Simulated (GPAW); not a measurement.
# Bands of KCl along high-symmetry lines

Sylvite (KCl), cubic, space group Fm3̄m (No. 225), with a = 6.293 Å. The bands below were calculated in GPAW with the PBE functional (a plane-wave cutoff of 450 eV). Dots are the computed points. Zero is the top of the valence band.

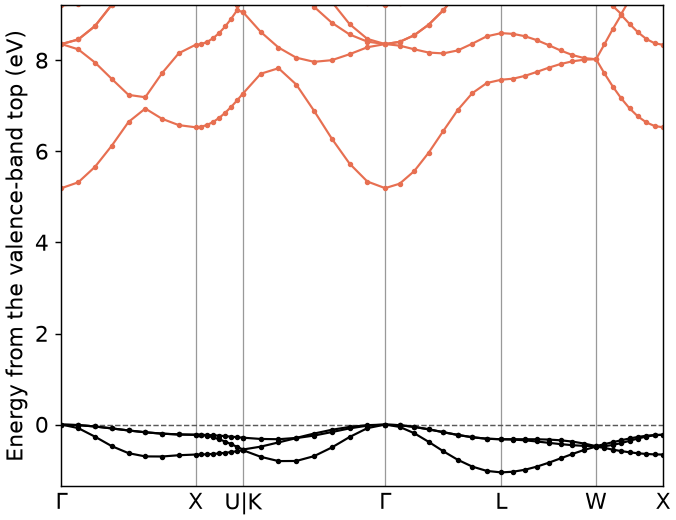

Both band edges lie at Γ on this path. The gap is 5.19 eV and direct on this path, to within 0.01 eV. The uppermost set of filled bands, three in number, spans 1.1 eV on these lines. Gaps from PBE tend to fall short of measured ones, often by a third or more.

Measured cost of this study's runs, whether or not they are used above (GPAW, PBE, KCl, 2 atoms, cutoff 450 eV), all on 4 MPI ranks of Arm Neoverse V1, shared host:

| run | k-mesh | wall time |
| --- | --- | --- |
| SCF | 6×6×6 | 7.2 s |
| bands | – | 9.6 s |

Each time is that of one step. Some steps read the files of earlier runs, which need not all be listed here.
